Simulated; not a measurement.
# Bilayer T-PbI2: surface electronic structure, part 2 of 3

How far below the vacuum do the levels of bilayer T-PbI2 lie, and where along the normal do they sit? Spin–orbit coupling is left out of the bands unless a step names it.

DFT, PBEsol, plane-wave PAW, default files, scalar-relativistic.

So far, gap on the k-mesh (eV): step 2 (relaxation) 2.22.

## Step 3: Layer-resolved bands, DOS and potential

This is the main run. States are solved along the surface zone's path and weighed by where they lie along the normal, since photoemission sees the top layers.

Input file input.yaml:

```yaml
crystal:
  lattice:
    - [4.5549999999, 0.0, 0.0]
    - [-2.2774999999, 3.9447457141, 0.0]
    - [0.0, 0.0, 25.67481]
  atoms:
    - { symbol: I, position: [0.3333333333, 0.6666666667, 0.6998438767] }
    - { symbol: Pb, position: [0.0, 0.0, 0.6283466554] }
    - { symbol: I, position: [0.6666666667, 0.3333333333, 0.5571804308] }
    - { symbol: I, position: [0.3333333333, 0.6666666667, 0.4428195692] }
    - { symbol: Pb, position: [0.0, 0.0, 0.3716533446] }
    - { symbol: I, position: [0.6666666667, 0.3333333333, 0.3001561233] }
kpoints:
  mp_grid: { grid: [6, 6, 1] }
scf:
  occupations: { method: fermi_dirac, width: 0.02 }
  n_extra_bands: 14
hamiltonian:
  xc: pbesol
  pseudopotentials: { kind: paw }
output:
  forces: true
  write_potential: true
  volumetric_format: []
  dos:
    projected: true
    de: 0.05
    e_range: [-30, 12]
    method: { smearing: { sigma: 0.12, scheme: gaussian } }
  eigenstates:
    kpoints:
      - [0.33333333, 0.33333333, 0.0]
      - [0.31666667, 0.31666667, 0.0]
      - [0.3, 0.3, 0.0]
      - [0.28333333, 0.28333333, 0.0]
      - [0.26666667, 0.26666667, 0.0]
      - [0.25, 0.25, 0.0]
      # [... 40 more points ...]
      - [0.36666667, 0.26666667, 0.0]
      - [0.35, 0.3, 0.0]
    e_range: [-8.0, 6.0]
    unfold:
      supercell_matrix: [[1, 0, 0], [0, 1, 0], [0, 0, 1]]
      layers:
        axis: 3
        edges: [0.144361, 0.407237, 0.407337, 0.592663, 0.592763, 0.855639]
```

Run with:

```
$ dft run input.yaml --threads 4 --pin off --max-ram 11264MiB --backend cpu --events-out ev --progress --plain --runs-dir out
```

Numbers of over 12 decimals in the logs are rounded to 6 here.

The program printed:

```text
[...]
Crystal: 6 atoms, lattice volume = 461.333 Å³
Basis set: ecut = 420 eV, 9043 PW (Γ), exchange–correlation on 64×64×360 points (8 copies of the dense FFT grid, shifted against one another)
Bands: 62, of which v1, the nominal top of the filled ones, is band 48 counted from 1 (47 counted from 0)
Symmetry: 12 space group operations
[...]
k-points: 7 of 36
[...]
SCF iter   1: F=—  HF=-53242.655273 eV  |F-HF|=—  |Δ(HF+E_count)|=         —  Δρ=1.52e-3  dr2=3.39e-2  ethr=1.77e-3  ⟨swp⟩=10.1  Hψ=2273  notcnv=0  defer=10
[...]
SCF iter   8: F=-53242.651149 eV  HF=-53242.651149 eV  |F-HF|=2.05e-8  |Δ(HF+E_count)|=   2.08e-7  Δρ=1.69e-6  dr2=1.26e-8  ethr=1.04e-10  ⟨swp⟩=22.1  Hψ=4049  notcnv=0
SCF 1 converged in 8 iterations: F = -53242.651149 eV  dr2 = 1.26e-8
[...]
NSCF: frozen V_eff on 48 k-points
[...]
SCF converged after 8 iterations
Free energy (F): -53242.651149 eV
[...]
Internal energy: -53242.651149 eV  (E = F + TS)
E sigma→0 (E₀):  -53242.651149 eV
Fermi energy:    0.980318 eV
[...]
--- Forces (eV/Å), atoms counted from 1 ---
  atom   1  I     -0.00000000    -0.00000000     0.06213494
  atom   2  Pb     0.00000000     0.00000000     0.05470332
  atom   3  I      0.00000000     0.00000000     0.02381357
  atom   4  I      0.00000000    -0.00000000    -0.02381357
  atom   5  Pb    -0.00000000    -0.00000000    -0.05470332
  atom   6  I     -0.00000000     0.00000000    -0.06213494
  max |Σ_I F_I| component: 1.39e-17 eV/Å
--- Band table (eV; the first three rows and the last of 7) ---
  k-point 0: bands = [... 44 lower, -0.8714, -0.8422, -0.8422, -0.1344, 2.0842, 2.2497, 3.0790, 3.0790, ... 10 higher]
  k-point 1: bands = [... 44 lower, -0.8063, -0.7820, -0.3659, -0.1866, 2.5936, 2.8182, 3.2052, 3.3322, ... 10 higher]
  k-point 2: bands = [... 44 lower, -1.0908, -0.8268, -0.6523, -0.3856, 2.7968, 3.1044, 3.6415, 3.8320, ... 10 higher]
  k-point 6: bands = [... 44 lower, -0.9159, -0.9159, -0.6555, -0.1745, 3.4936, 3.4936, 4.0855, 4.0855, ... 10 higher]
```

It took 23 s on 4 threads of Arm Neoverse V1, shared host; peak memory 1.4 GiB.

The column dr2 measures how far the density is from self-consistency, as an energy; F and HF (Harris–Foulkes) agree once it is small.

Numbers from this step:

```yaml
free_energy: -53242.6511 eV
zero_of_energy: valence-band maximum
share_of_occupied_states_in_no_projected_shell: 0.0031 of the occupied states in the window
ionisation_potential_upper_face: 6.203 eV
ionisation_potential_lower_face: 6.203 eV
```

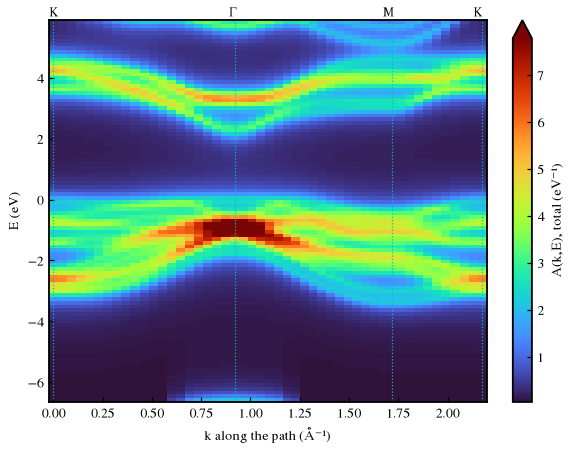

A(k,E), total over k along the path and E. Zero: valence-band maximum.

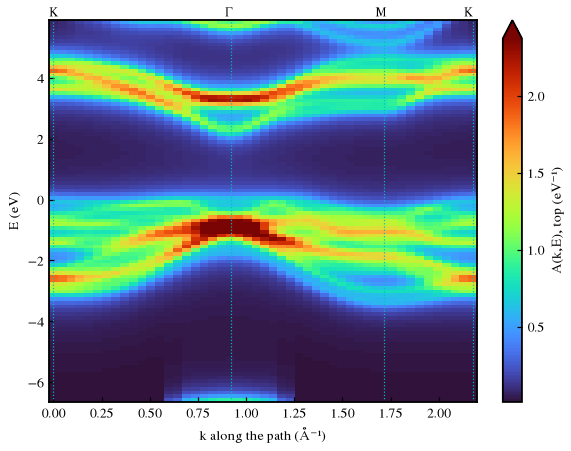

A(k,E), top over k along the path and E. Zero: valence-band maximum.

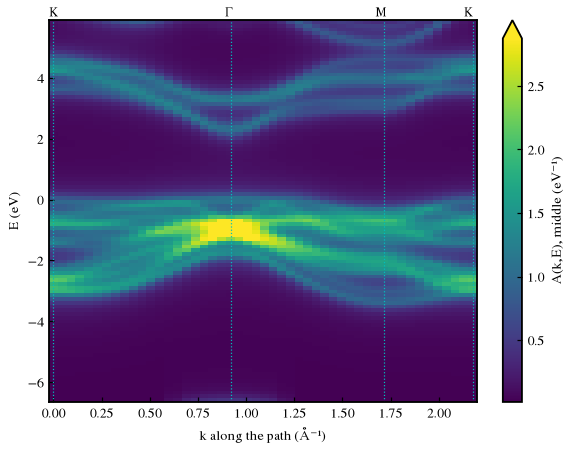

A(k,E), middle over k along the path and E. Zero: valence-band maximum.

Peaks of A(k,E) at the labelled points: for each region the eleven nearest the zero at most, each over 6 % of that point's highest, and the highest may be left out; weight and spread sum the levels within three half widths or 0.3 eV, so near peaks share levels. Peaks of the spectral function, the first 40 of 66 rows:

```csv
point,weight on,E (eV),A (1/eV),weight near the peak,rms spread of levels (eV)
K,total,-2.95,4.545,5,0.189
K,total,-2.61,6.066,6,0.234
K,total,-1.39,3.858,2,0
K,total,-0.77,4.328,3,0.123
K,total,-0.07,2.205,2,0.24
K,total,3.63,3.741,4,0.296
K,total,4.25,5.264,4,0.16
K,top,-2.59,1.959,1.808,0.224
K,top,-1.39,1.305,0.696,0
K,top,-0.77,1.231,0.86,0.126
K,top,-0.07,0.624,0.592,0.24
K,top,3.63,1.422,1.524,0.296
K,top,4.25,1.868,1.375,0.155
K,middle,-2.97,2.054,1.994,0.187
K,middle,-2.63,2.17,2.381,0.243
K,middle,-1.39,1.247,0.607,0
K,middle,-0.77,1.864,1.279,0.118
K,middle,-0.07,0.956,0.816,0.239
K,middle,3.63,0.896,0.949,0.296
K,middle,4.27,1.528,1.247,0.168
Γ,total,-1.73,2.603,3,0.285
Γ,total,-0.85,10.76,10,0.164
Γ,total,-0.03,2.493,1,0
Γ,total,2.31,3.073,2,0.083
Γ,total,3.29,5.68,4,0.081
Γ,total,5.71,3.28,2,0.051
Γ,top,-0.85,3.681,3.114,0.139
Γ,top,-0.05,0.665,0.233,0
Γ,top,2.31,1.008,0.645,0.083
Γ,top,3.29,2.254,1.6,0.081
Γ,top,5.71,1.159,0.729,0.051
Γ,middle,-1.75,1.415,2.1,0.276
Γ,middle,-1.09,3.897,3.769,0.189
Γ,middle,-0.03,1.161,0.534,0
Γ,middle,2.31,1.048,0.708,0.083
Γ,middle,3.29,1.16,0.798,0.081
M,total,-3.35,2.186,2,0.188
M,total,-3.01,2.344,2,0.188
M,total,-1.87,4.633,5,0.323
M,total,-1.05,4.875,5,0.252
```

The DOS has structure finer than the step of the table below, so its rows give means over 1 eV, whole bins alone (the curve runs from -17.9 to 7.24 eV). Peaks (eV: height): total -16.0: 84.6, -11.4: 16.5, -1.3: 12.2; I 5p -2.3: 7.00, -1.3: 11.1, -0.8: 10.5, -0.3: 8.02; I 5s -11.4: 15.5; Pb 6s -7.4: 6.77, -0.3: 1.25; Pb 6p -2.7: 1.96, 3.4: 6.84, 4.0: 5.97, 4.5: 2.57.

DOS against E, zero at the valence-band maximum; means over each step; values in states/eV/cell:

```csv
E (eV),total,I 5p,I 5s,Pb 6s,Pb 6p,Pb 5d
-17,0,0,0,0,0,0
-16,20.0,0.0320,0.0435,2.2e-4,0.00274,19.9
-15,2.5e-4,0,0,0,0,2.5e-4
-14,0,0,0,0,0,0
-13,3.7e-4,0,3.1e-4,5.1e-5,0,0
-12,3.80,0.0304,3.32,0.195,0.244,0.00970
-11,4.20,0.00942,3.92,0.0324,0.203,0.0359
-10,0,0,0,0,0,0
-9,0,0,0,0,0,0
-8,0.277,0.0426,0.00558,0.228,3.0e-5,0
-7,3.72,0.556,0.265,2.89,0.00126,7.0e-4
-6,0.00586,8.0e-4,0.00102,0.00403,0,0
-5,0,0,0,0,0,0
-4,0.0226,0.0150,2.3e-4,3.6e-5,0.00714,0
-3,3.87,2.73,0.0437,0.0121,1.06,0.00255
-2,6.92,5.42,0.0629,0.0331,1.36,0.00494
-1,9.58,8.95,0.0284,0.143,0.377,0.0220
0,3.60,3.07,0.00609,0.447,0.0457,0.00255
1,0,0,0,0,0,0
2,0.108,0.00649,0.00987,9.8e-5,0.0868,0
3,3.90,0.735,0.160,0.00116,2.81,1.9e-4
4,7.22,1.88,0.108,9.3e-4,4.70,2.5e-4
5,1.32,0.261,0.00672,5.7e-4,0.444,0
6,4.05,0.0240,6.4e-4,7.4e-4,0.0242,0
```

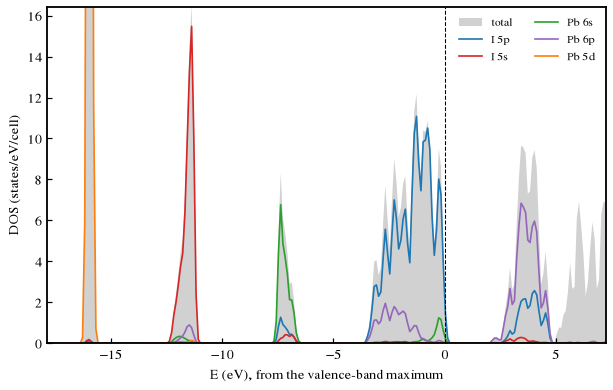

DOS against E. The peaks of deep states run off the scale.

Simulated valence spectra by photon energy, shown to 13 eV, since a deeper line would dwarf them at some energies; the 100 % can be that line's tail at the edge; this run's widths, added to any smearing of the DOS itself: Gaussian 0.6 eV, Lorentzian 0.1 eV. Intensity against binding energy, zero at the valence-band maximum; values in % of the maximum within 13 eV:

```csv
binding energy (eV),21.2 eV,40.8 eV,1486.7 eV,5950 eV
0,33.2,30.0,31.3,22.2
2,64.2,60.1,55.1,38.6
4,1.32,1.26,1.33,0.984
6,0.383,0.489,0.905,0.904
8,0.997,0.969,2.87,3.27
10,0.0706,0.691,1.21,1.08
12,-,10.2,41.0,42.2
```

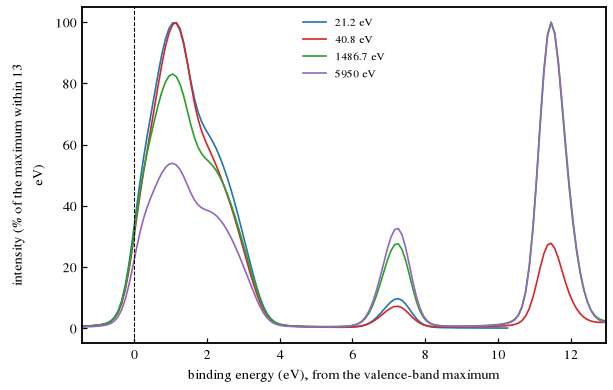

Intensity against binding energy.

Maxima picked by a test of local sharpness, so broad peaks and shoulders can be missing; peaks within 0.45 eV of a curve's cut are left out. Valence peaks, by row:

| photon energy (eV) | binding energy (eV) | height (% of the maximum within 13 eV) | main shell | its share (%) |
| --- | --- | --- | --- | --- |
| 21.2 | 7.235 | 9.691 | I 5p | 68.06 |
| 21.2 | 1.085 | 100 | I 5p | 97.9 |
| 40.8 | 15.94 | 1160 | Pb 5d | 99.95 |
| 40.8 | 11.44 | 27.93 | I 5s | 81.5 |
| 40.8 | 7.235 | 7.202 | I 5p | 85.04 |
| 40.8 | 1.135 | 100 | I 5p | 97.09 |
| 1487 | 15.94 | 896.5 | Pb 5d | 99.87 |
| 1487 | 11.44 | 100 | I 5s | 95.1 |
| 1487 | 7.235 | 27.75 | Pb 6s | 67.43 |
| 1487 | 1.035 | 83.05 | I 5p | 96.17 |
| 5950 | 15.94 | 547.4 | Pb 5d | 99.81 |
| 5950 | 11.49 | 100 | I 5s | 95.25 |
| 5950 | 7.235 | 32.79 | Pb 6s | 78.78 |
| 5950 | 1.035 | 53.92 | I 5p | 93.28 |

From the valence-band maximum. The planar mean, electrostatic potential by z:

| z (Å) | planar mean, electrostatic potential (eV) |
| --- | --- |
| 0 | 6.20 |
| 2 | 6.20 |
| 4 | 6.20 |
| 6 | 5.92 |
| 8 | 0.00388 |
| 10 | -3.60 |
| 12 | 1.18 |
| 14 | 0.623 |
| 16 | -4.47 |
| 18 | 0.769 |
| 20 | 6.10 |
| 22 | 6.20 |
| 24 | 6.20 |

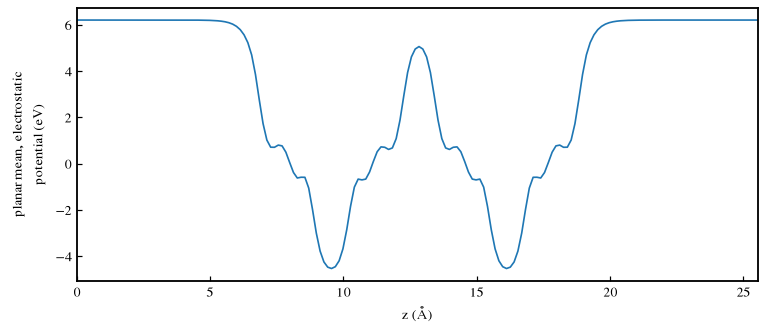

Planar mean, electrostatic potential, plotted against z.

The spectra weight each projected shell by its atomic cross section (Dirac–Hartree–Slater) and angular factor, for linear light with the analyser at 10° from the polarisation. Broadening, on top of any smearing of the DOS itself: a Gaussian of 0.6 eV and a Lorentzian of 0.1 eV plus 0 times the binding energy (full widths), Fermi edge at 77 K. Each atom is damped by exp[−depth/(λ cos θ)], θ = 75° from the normal, λ from the universal curve. Curves are cut 10 eV under the photon energy, above any shell that the free atom's threshold puts out of reach, or at the lower edge of the window: 10.3 eV at 21.2 eV, 17.9 eV at 40.8 eV, 17.9 eV at 1486.7 eV and 17.9 eV at 5950 eV. Dipole terms alone, which is rough above 3 keV; no background, satellites or final-state effects.

How the area divides among the shells (%):

| shell | 21.2 eV | 40.8 eV | 1486.7 eV | 5950 eV |
| --- | --- | --- | --- | --- |
| I 5s | 0.0 | 1.9 | 9.5 | 14.1 |
| I 5p | 93.2 | 18.1 | 18.5 | 17.5 |
| Pb 6s | 1.5 | 0.0 | 2.2 | 4.6 |
| Pb 6p | 5.3 | 1.1 | 1.0 | 1.9 |
| Pb 5d | 0.0 | 78.8 | 68.8 | 62.0 |

Cross sections used, in Mb an electron:

| shell | 21.2 eV | 40.8 eV | 1486.7 eV | 5950 eV |
| --- | --- | --- | --- | --- |
| I 5s | - | 0.050 | 9.6e-4 | 7.1e-5 |
| I 5p | 1.9 | 0.19 | 7.5e-4 | 3.8e-5 |
| Pb 6s | 0.31 | 0.029 | 4.9e-4 | 4.6e-5 |
| Pb 6p | 0.99 | 0.16 | 2.8e-4 | 2.4e-5 |
| Pb 5d | - | 4.5 | 0.0037 | 1.5e-4 |

Regions along c: top from 15.2 to 22.0 Å, middle from 10.5 to 15.2 Å.

States with weight above 0.08 nearest the zero at K of the zone, within the window kept, -6.9 to 5.8 eV (levels that the program groups as degenerate share a row):

```csv
E (eV),"weight, total","weight, top","weight, middle"
-2.98,2.00,0.50,0.99
-2.64,1.00,0.24,0.52
-2.58,2.00,0.76,0.48
-2.33,1.00,0.31,0.39
-1.40,2.00,0.70,0.61
-0.78,2.00,0.54,0.91
-0.52,1.00,0.32,0.36
-0.04,1.00,0.27,0.45
3.63,2.00,0.77,0.46
4.22,2.00,0.75,0.49
```

States with weight above 0.08 nearest the zero at Γ of the zone, within the window kept, -6.9 to 5.8 eV (levels that the program groups as degenerate share a row):

```
E (eV)  weight, total  weight, top  weight, middle
 -1.76           1.00         0.19            0.62
 -1.16           2.00         0.26            1.48
 -1.00           1.00         0.42            0.15
 -0.99           2.00         0.65            0.70
 -0.82           2.00         0.86            0.28
 -0.74           1.00         0.43            0.13
 -0.71           2.00         0.49            1.02
  0.00           1.00         0.23            0.53
  2.22           1.00         0.33            0.35
  2.38           1.00         0.32            0.36
```

States with weight above 0.08 nearest the zero at M of the zone, within the window kept, -6.9 to 5.8 eV (levels that the program groups as degenerate share a row):

```
E (eV)  weight, total  weight, top  weight, middle
 -2.33           1.00         0.23            0.53
 -2.09           1.00         0.24            0.52
 -1.88           1.00         0.34            0.32
 -1.81           1.00         0.37            0.25
 -1.36           1.00         0.32            0.35
 -1.07           1.00         0.38            0.23
 -1.03           1.00         0.33            0.34
 -0.73           1.00         0.25            0.50
 -0.66           1.00         0.28            0.45
 -0.41           1.00         0.28            0.43
```

The largest force component on a free atom is 0.062 eV/Å. The relaxation held a dispersion term that this run leaves out, so the two needn't agree; the term doesn't enter the levels.

## Step 4: Field of 0.05 V/Å

A field of 0.05 V/Å is put across the sheets, as a gate would, with the atoms held; the dipole correction keeps the images out.

input.yaml, the sections that differ from step 3:

```yaml
kpoints:
  mp_grid: { grid: [6, 6, 1] }
  band_path:
    path:
      - [0.3333333333333, 0.3333333333333, 0.0]
      - [0.0, 0.0, 0.0]
      - [0.5, 0.0, 0.0]
      - [0.3333333333333, 0.3333333333333, 0.0]
    npoints: 16
output:
  forces: true
  write_potential: true
  volumetric_format: []
  fatbands: true
efield:
  axis: 3
  dipole_correction: true
  amplitude: 0.05
# crystal, scf, hamiltonian: as in step 3
```

The program printed:

```text
[...]
Crystal: 6 atoms, lattice volume = 461.333 Å³
Basis set: ecut = 420 eV, 9043 PW (Γ), exchange–correlation on 64×64×360 points (8 copies of the dense FFT grid, shifted against one another)
Bands: 62, of which v1, the nominal top of the filled ones, is band 48 counted from 1 (47 counted from 0)
Symmetry: 6 space group operations
k-points: 7 of 36 (time reversal used)
[...]
SCF iter   1: F=—  HF=-53242.970514 eV  |F-HF|=—  |Δ(HF+E_count)|=         —  Δρ=1.01e-2  dr2=1.18e0  ethr=1.26e-3  p=0.061 e·Å  D=2.39e-2 V/Å  ΔV_dip=-0.61 eV  dr2_dipole=2.95e-4  V_vac-E_F(+/−)=5.35/4.84 eV  ⟨swp⟩=3.6  Hψ=2777  notcnv=0
efield: sawtooth ramp at fractional position 0.9500 (placed from the atoms, in the widest stretch of the axis that holds none; the zero of the levels goes with the place), width 0.1000; the density the first Hamiltonian is built on has a dipole p = 0.061 e·Å; the dipole correction subtracts the counter field D = 2.39e-2 V/Å, which shifts the + side's vacuum level by -0.61 eV against the − side's; the planar-averaged density in the ramp window peaks in size at 1.4e-5 e/Å³
[...]
SCF iter   2: F=—  HF=-53242.666594 eV  |F-HF|=—  |Δ(HF+E_count)|=   3.04e-1  Δρ=4.40e-3  dr2=1.11e-1  ethr=1.23e-3  p=0.050 e·Å  D=1.96e-2 V/Å  ΔV_dip=-0.50 eV  dr2_dipole=4.48e-4  V_vac-E_F(+/−)=5.60/4.98 eV  ⟨swp⟩=4.1  Hψ=731  notcnv=0
[...]
SCF iter  10: F=-53242.652526 eV  HF=-53242.652526 eV  |F-HF|=1.08e-8  |Δ(HF+E_count)|=   2.47e-7  Δρ=1.93e-6  dr2=4.41e-8  ethr=1.04e-10  p=0.055 e·Å  D=2.16e-2 V/Å  ΔV_dip=-0.55 eV  dr2_dipole=4.35e-10  V_vac-E_F(+/−)=5.36/4.79 eV  ⟨swp⟩=21.4  Hψ=4024  notcnv=0
SCF 1 converged in 10 iterations: F = -53242.652526 eV  dr2 = 4.41e-8
[...]
efield: sawtooth ramp at fractional position 0.9500 (kept from the solve that this one continues, or follows in the run), width 0.1000; the density the first Hamiltonian is built on has a dipole p = 0.055 e·Å; the dipole correction subtracts the counter field D = 2.16e-2 V/Å, which shifts the + side's vacuum level by -0.55 eV against the − side's; the planar-averaged density in the ramp window peaks in size at 1.4e-5 e/Å³
[...]
SCF converged after 10 iterations
Free energy (F): -53242.652526 eV
[...]
Internal energy: -53242.652526 eV  (E = F + TS)
E sigma→0 (E₀):  -53242.652526 eV
Fermi energy:    0.978716 eV
Dipole field:    D = 0.021585 V/Å  (p = 0.055032 e·Å, saw-weighted, corrected)
Work function:   not extracted (applied field tilts the vacuum); planar V_es + V_field profile in the machine report
Levels:          The Fermi level and band energies are counted from a zero that moves with the ramp; work functions are not
[...]
--- Forces (eV/Å), atoms counted from 1 ---
  atom   1  I      0.00000000    -0.00000000     0.05309902
  atom   2  Pb     0.00000000     0.00000000     0.07228903
  atom   3  I     -0.00000000     0.00000000     0.01529279
  atom   4  I      0.00000000    -0.00000000    -0.03209935
  atom   5  Pb    -0.00000000     0.00000000    -0.03714566
  atom   6  I      0.00000000     0.00000000    -0.07142369
  max |Σ_I F_I| component: 1.21e-5 eV/Å
--- Band table (eV; the first three rows and the last of 7) ---
  k-point 0: bands = [... 44 lower, -0.8683, -0.8362, -0.8362, -0.1339, 2.0796, 2.2540, 3.0744, 3.0744, ... 10 higher]
  k-point 1: bands = [... 44 lower, -0.8062, -0.7781, -0.3689, -0.1833, 2.5902, 2.8212, 3.2027, 3.3282, ... 10 higher]
  k-point 2: bands = [... 44 lower, -1.0908, -0.8241, -0.6528, -0.3840, 2.7942, 3.1066, 3.6387, 3.8302, ... 10 higher]
  k-point 6: bands = [... 44 lower, -0.9191, -0.9106, -0.6571, -0.1730, 3.4886, 3.4956, 4.0833, 4.0902, ... 10 higher]
```

It took 55 s on 4 threads; peak memory 1.4 GiB.

This step gave:

- free energy: -53242.6525 eV
- Fermi energy: 0.9787 eV
- symmetry operations: 6
- gap on the k-mesh: 2.214 eV
- gap on the path: 2.210 eV
- least direct gap on the path: 2.214 eV
- valence top on path: 0.0033 eV
- dipole of the cell along the normal: 0.055 e*A

The electronic bands at the labelled points (eV, zero at the valence-band maximum; v1 is the highest filled band, c1 the lowest empty one):

```csv
point,v4,v3,v2,v1,c1,c2,c3,c4
K,-0.79,-0.78,-0.52,-0.04,3.62,3.63,4.22,4.22
Γ,-0.73,-0.70,-0.70,0.00,2.21,2.39,3.21,3.21
M,-1.03,-0.73,-0.66,-0.41,2.98,3.26,3.83,3.96
K,-0.79,-0.78,-0.52,-0.04,3.62,3.63,4.22,4.22
```

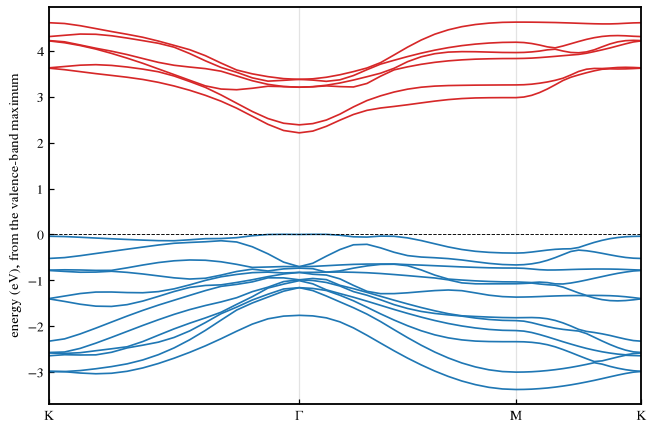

Electronic bands along the path; lines of filled and empty bands in two colours.

The two runs compared:

```
              quantity  this run  base run  difference
gap on the k-mesh (eV)    2.2136    2.2186    -0.00501
```

On this path the gap is nearly direct (within 0.01 eV), 2.21 eV, with the valence top between K and Γ and the conduction bottom at Γ.

[end of part 2 of 3]

[Logs are printed without paths, hosts, clocks, repeated set-up lines and the standing remarks that a program may print on its own settings, such as how far it seeks lower states.]

[Hosts, paths, dates, database ids (printed as entryN), source tags and the programs' standing remarks are cut or masked in the printed files.]

[Maps of the electrostatic potential energy from the program leave out the sawtooth potential of an applied field or a dipole correction, so their vacuum need not be flat; work functions include it.]
